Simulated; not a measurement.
## ZnS: single-point calculation

System: ZnS (R3m, 12 atoms in the cell).
Method: DFT, PBE, plane waves, PAW, no spin polarisation.

The structure derives from a Materials Project entry.

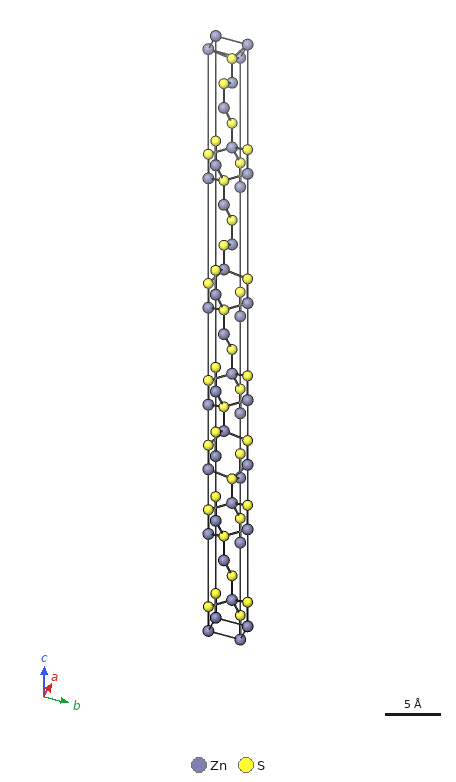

Figure 1. The structure (ball-and-stick view of the cell 3 times as large as that of the calculation, set on its symmetry axes, seen at an oblique angle).

The input:
```yaml
crystal:
  lattice:
    - [1.9041613825, 1.0993680868, 18.6769155555]
    - [-1.9041613825, 1.0993680868, 18.6769155555]
    - [0.0, -2.1987361735, 18.6769155555]
  atoms:
    - { symbol: Zn, position: [0.4444433, 0.4444433, 0.4444433] }
    - { symbol: Zn, position: [0.83333981, 0.83333981, 0.83333981] }
    - { symbol: Zn, position: [0.61106581, 0.61106581, 0.61106581] }
    - { symbol: Zn, position: [0.72220672, 0.72220672, 0.72220672] }
    - { symbol: Zn, position: [0.99999393, 0.99999393, 0.99999393] }
    - { symbol: Zn, position: [0.22220343, 0.22220343, 0.22220343] }
    - { symbol: S, position: [0.40275127, 0.40275127, 0.40275127] }
    - { symbol: S, position: [0.95829564, 0.95829564, 0.95829564] }
    - { symbol: S, position: [0.56943107, 0.56943107, 0.56943107] }
    - { symbol: S, position: [0.79171372, 0.79171372, 0.79171372] }
    - { symbol: S, position: [0.68059985, 0.68059985, 0.68059985] }
    - { symbol: S, position: [0.18055844, 0.18055844, 0.18055844] }
basis:
  ecutwfc: 420
kpoints:
  mp_grid: { grid: [8, 8, 8], shift: [0.5, 0.5, 0.5] }
hamiltonian:
  xc: pbe
scf:
  occupations: { method: gaussian, width: 0.02 }
  n_extra_bands: 4
output:
  forces: true
  eigenvalues: true
  stress: true
```

Hardware: 2 threads of Intel Xeon @ 2.90GHz (Ice Lake), 192 GiB of memory available, shared host.

Command:
```bash
dft run input.yaml --threads 2 --pin off --max-ram 5120MiB --backend cpu --events-out ev --progress --plain --runs-dir out
```

The program's output:
```
basis.fft_grid_basis auto: the FFT boxes are laid along the combinations [[1, 0, -1], [0, 1, -1], [0, 0, 1]] of the cell's own vectors, 3.808, 3.808 and 18.806 Å long. The dense box has 27×27×128 points. Along the cell's own vectors, as sized, it would have 128×128×128, 22.47 times as many. Of the 6 symmetry operations that the crystal satisfies within crystal.symmetry.tolerance (time reversal apart; of a slab, those that keep its plane) the dense box along the cell's own vectors carries 6, and the one as laid loses 4 of those. basis.fft_grid_basis: typed keeps the cell's own vectors: state it where this run's energies or levels are differenced outside the engine with another run's, or held beside a run that keeps those vectors.
scf.n_extra_bands = 4 over 54 filled bands (N_el = 108.0): the run solves 58 bands
Engine: dft, x86_64-unknown-linux-gnu
Pseudopotentials: kind: paw
Pseudopotential: Zn, paw, valence charge 12, recommended cutoff 420 eV (normal), Zn.paw
Pseudopotential: S, paw, valence charge 6, recommended cutoff 420 eV (normal), S.paw
Functional definition: PBE
  parameter kappa = 0.804
  parameter beta = 0.06672455060314922
  exchange = pbe_x(kappa = kappa, mu = beta*pi^2/3)
  correlation = pbe_c(beta = beta)
Crystal: 12 atoms, lattice volume = 234.587 Å³
Basis set: ecut = 420 eV, 4605 PW (Γ), FFT grids on a1−a3, a2−a3, a3, exchange–correlation on 54×54×256 points (8 copies of the dense FFT grid, shifted against one another)
Bands: 58, of which v1, the nominal top of the filled ones, is band 54 counted from 1 (53 counted from 0)
Symmetry: 6 space group operations
Space group: R3m (ITA 160), of the structure as read, at distance tolerance 6.2e-5 Å
k-points: 60 of 512 (time reversal used)
Non-local potential: Zn, projectors of the file, l = 0: 2, l = 1: 2, l = 2: 3, l = 3: 1
Non-local potential: S, projectors of the file, l = 0: 2, l = 1: 2, l = 2: 2
PAW form: soft (Blöchl's): semilocal exchange-correlation on the pseudo side does not see the compensation charge
PAW one-centre angular grid: Zn, 590 points (default); XC on 64 Gauss nodes
PAW one-centre angular grid: S, 110 points (default); XC on 64 Gauss nodes
Initial density: superposition of atomic densities (neutral atoms: chi_scale 0, normalization atom), corrected by the library's trained network
Initial wavefunctions: pseudopotential atomic-orbital guess
Functional: x = pbe(κ = 0.804, μ = 0.2195149727645171), c = pbe(β = 0.06672455060314922)
SCF iter   1: F=—  HF=-25336.340388 eV  |F-HF|=—  |Δ(HF+E_count)|=         —  Δρ=6.67e-4  dr2=1.97e-3  ethr=1.77e-3  ⟨swp⟩=6.6  Hψ=14357  notcnv=0
preconditioner: auto → Resta (q_TF=auto, 2.397 Å⁻¹)  ε∞=7.8  [insulator: Δε(μ)=2.177 eV  Ē_g=9.684 eV  σ=0.020 eV  W_gap=1.00  n_scr=62 (ndim 8)  ℏωp=25.2 eV  f_vac=0.029  D(μ)=0.00/eV (n_scr^D=0)  ε∞_Penn≈7.8]
SCF iter   2: F=—  HF=-25336.342454 eV  |F-HF|=—  |Δ(HF+E_count)|=   2.07e-3  Δρ=4.65e-4  dr2=6.25e-4  ethr=1.83e-6  ⟨swp⟩=2.7  Hψ=8715  notcnv=0
SCF iter   3: F=—  HF=-25336.342683 eV  |F-HF|=—  |Δ(HF+E_count)|=   2.29e-4  Δρ=3.39e-4  dr2=1.68e-4  ethr=5.79e-7  ⟨swp⟩=2.0  Hψ=6452  notcnv=0
SCF iter   4: F=—  HF=-25336.342582 eV  |F-HF|=—  |Δ(HF+E_count)|=   1.01e-4  Δρ=7.05e-5  dr2=1.78e-5  ethr=1.55e-7  ⟨swp⟩=2.0  Hψ=6360  notcnv=0
SCF iter   5: F=—  HF=-25336.342547 eV  |F-HF|=—  |Δ(HF+E_count)|=   3.50e-5  Δρ=3.13e-5  dr2=6.02e-6  ethr=1.65e-8  ⟨swp⟩=2.0  Hψ=4373  notcnv=0
SCF iter   6: F=—  HF=-25336.342547 eV  |F-HF|=—  |Δ(HF+E_count)|=   4.57e-7  Δρ=1.02e-5  dr2=3.18e-7  ethr=5.57e-9  ⟨swp⟩=2.9  Hψ=6524  notcnv=0
SCF iter   7: F=—  HF=-25336.342548 eV  |F-HF|=—  |Δ(HF+E_count)|=   2.61e-7  Δρ=7.53e-6  dr2=7.91e-8  ethr=9.26e-11  ⟨swp⟩=6.1  Hψ=16175  notcnv=0
SCF iter   8: F=-25336.342548 eV  HF=-25336.342548 eV  |F-HF|=7.88e-9  |Δ(HF+E_count)|=   3.79e-8  Δρ=2.17e-6  dr2=1.13e-8  ethr=7.33e-11  ⟨swp⟩=4.0  Hψ=13106  notcnv=0
SCF 1 converged in 8 iterations: F = -25336.342548 eV  dr2 = 1.13e-8
  greatest PAW one-centre occupation: 0.983 electrons in one spin orbital (limit 2), on the Zn atom at site 2 (counted from 0), in its partial waves of l = 2
```

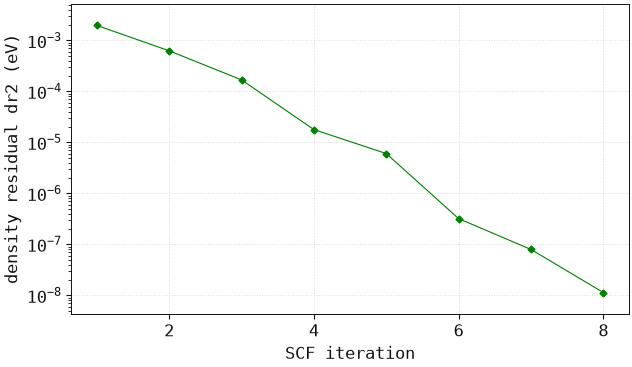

Figure 2. Convergence of the self-consistent field: density residual dr2 against the SCF iteration. The residual falls at every step.

```
SCF converged after 8 iterations
Free energy (F): -25336.342548 eV
Harris-Foulkes:  -25336.342548 eV  (|F-HF|=7.88e-9)
Internal energy: -25336.342548 eV  (E = F + TS)
E sigma→0 (E₀):  -25336.342548 eV
Fermi energy:    7.001684 eV
--- Per-component energies (eV) ---
  E_band       = 40.092824
  E_kinetic    = 1431.713229
  E_local      = -12216.072976  (includes V_loc(G=0)·N_el)
  E_nonlocal   = 3855.960124
  E_hartree    = 5109.920781
  E_xc         = -1407.397158
  E_vxc        = -838.648991  (∫ρ·V_xc dr)
  E_paw        = -14570.458553  (= ΣΔE_a)
  E_vpaw       = -2412.700764  (= ΣTr[D̂ρ^β])
  E_aug_tail   = -0.002210  (compensation charges beyond the density's cutoff)
  E_ewald      = -7540.005785
  E_smearing   = -0.000000  (= −TS)
  E_closure    = -0.000000  (closes the sum)
  Σ components = -25336.342548   (vs F -25336.342548, Δ=0.00e0)
--- Forces (eV/Å), atoms counted from 1 ---
  atom   1  Zn     0.00000000    -0.00000000    -0.00022019
  atom   2  Zn     0.00000000     0.00000000     0.00429892
  atom   3  Zn     0.00000000    -0.00000000    -0.00551215
  atom   4  Zn     0.00000000    -0.00000000    -0.00064841
  atom   5  Zn    -0.00000000    -0.00000000    -0.00198242
  atom   6  Zn     0.00000000     0.00000000     0.00042569
  atom   7  S      0.00000000    -0.00000000    -0.00207514
  atom   8  S      0.00000000    -0.00000000    -0.00491855
  atom   9  S      0.00000000     0.00000000     0.00008928
  atom  10  S      0.00000000     0.00000000     0.00637166
  atom  11  S      0.00000000     0.00000000     0.00175724
  atom  12  S      0.00000000     0.00000000     0.00240706
  max |Σ_I F_I| component: 7.03e-6 eV/Å
--- Stress (GPa, compression-positive) ---
        2.305712       0.000000      -0.000000
        0.000000       2.305712       0.000000
       -0.000000       0.000000       2.362358
  P = ⅓ Tr σ = 2.3246 GPa (23.246 kbar)
--- Band table (eV; the first three rows and the last of 60) ---
  k-point 0: bands = ["-7.3034", "-7.1213", "-7.0724", "-6.6581", "-6.5996", "-6.3581", "-0.4678", "-0.4598", "-0.4593", "-0.4593", "-0.4543", "-0.4330", "-0.4330", "-0.4225", "-0.4225", "-0.3778", "-0.3778", "-0.3699", "-0.3699", "-0.3503", "-0.3503", "-0.3307", "-0.2882", "0.0306", "0.0306", "0.0365", "0.0365", "0.0442", "0.0442", "0.0579", "0.0579", "0.0729", "0.0729", "0.0846", "0.0846", "0.2361", "0.5688", "1.8657", "2.1130", "4.0585", "4.3479", "5.0233", "5.0233", "5.2004", "5.2004", "5.2472", "5.2472", "5.6359", "5.6359", "5.6897", "5.6897", "5.8739", "5.9098", "5.9098", "8.0935", "9.1300", "9.1495", "9.2524"]
  k-point 1: bands = ["-7.1959", "-7.0375", "-6.9589", "-6.6011", "-6.5083", "-6.3017", "-0.4818", "-0.4718", "-0.4589", "-0.4399", "-0.4374", "-0.4135", "-0.4091", "-0.3951", "-0.3948", "-0.3786", "-0.3740", "-0.3537", "-0.3474", "-0.3372", "-0.3194", "-0.3138", "-0.2539", "0.0131", "0.0218", "0.0247", "0.0304", "0.0309", "0.0429", "0.0498", "0.0607", "0.0733", "0.0788", "0.0850", "0.0891", "0.2657", "0.7432", "1.8461", "2.2318", "3.7901", "4.1056", "4.2730", "4.5441", "4.5594", "4.7940", "4.8983", "4.9780", "5.1290", "5.1667", "5.2556", "5.3607", "5.6227", "5.7327", "5.7572", "8.8937", "9.6184", "9.8290", "9.8773"]
  k-point 2: bands = ["-6.9090", "-6.7899", "-6.6890", "-6.4279", "-6.3130", "-6.1683", "-0.5042", "-0.4773", "-0.4494", "-0.3897", "-0.3888", "-0.3858", "-0.3691", "-0.3688", "-0.3557", "-0.3306", "-0.3226", "-0.3136", "-0.2949", "-0.2577", "-0.2433", "-0.2418", "-0.1900", "-0.0110", "0.0010", "0.0270", "0.0272", "0.0361", "0.0394", "0.0582", "0.0680", "0.0923", "0.0925", "0.1000", "0.1254", "0.3136", "1.1041", "1.8114", "2.1075", "2.8548", "2.9443", "3.1457", "3.5176", "3.6386", "3.7657", "4.3138", "4.3668", "4.5802", "4.7611", "4.8777", "4.9795", "5.3304", "5.3529", "5.3992", "9.5664", "9.8179", "10.1500", "10.2371"]
  k-point 59: bands = ["-7.1512", "-7.1414", "-6.7958", "-6.7761", "-6.3755", "-6.3634", "-0.4794", "-0.4700", "-0.4480", "-0.4370", "-0.4345", "-0.4257", "-0.4219", "-0.4190", "-0.3824", "-0.3734", "-0.3653", "-0.3635", "-0.3549", "-0.3431", "-0.3294", "-0.3223", "-0.1003", "-0.0730", "0.0148", "0.0220", "0.0323", "0.0373", "0.0435", "0.0453", "0.0629", "0.0653", "0.0791", "0.0887", "0.1155", "0.1262", "1.1665", "1.2261", "2.9619", "3.0542", "4.2978", "4.3827", "4.5744", "4.7504", "4.8047", "4.8300", "4.8758", "4.9828", "5.1656", "5.3212", "5.5262", "5.5601", "5.6531", "5.7415", "9.1538", "9.1980", "9.8493", "9.9089"]
```

Results in brief:

- outcome: converged
- space group (tolerance 0.01 Å): R3m (160)
- electrons treated: 108
- free energy: −25336.3425 eV
- Fermi energy: 7.002 eV
- gap on the k-point mesh: 2.18 eV
- pressure: 2.32 GPa
- largest force (length of the vector): 0.006 eV/Å
- wall time: 45 s (CPU time 89 s)
- peak memory: 0.9 GiB

Settings chosen away from the usual ones: kpoints.mp_grid.grid set to [8, 8, 8] (from [12, 12, 12]); scf.n_extra_bands set to 4; kpoints.mp_grid.shift set to [0.5, 0.5, 0.5]. These settings are looser than, or depart from, a standard set-up, so the numbers are not reference values for this system.
